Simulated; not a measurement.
# CdSe: zone-centre modes as displacements

Cadmoselite (CdSe, space group P6₃mc, No. 186). Drawn is one of the zone-centre modes. The arrows give direction and relative size of each atom's displacement. Modes computed with LDA by linear response (a plane-wave cutoff of 420 eV and 9 × 9 × 6 k-points), at the computed lattice constants.

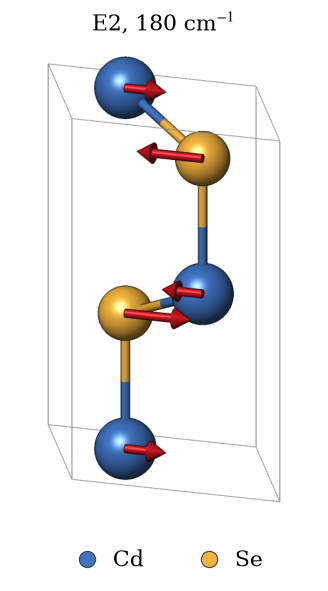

The E2 mode at 180 cm⁻¹ is twofold, so the motion can also point elsewhere; in it Se has 65 % of the kinetic energy. It absorbs no infrared light.

Run time: 4.9 min on 8 threads of Arm Neoverse N1, shared host (DFPT phonons, LDA, CdSe, 4 atoms, k-mesh 9×9×6, cutoff 420 eV).
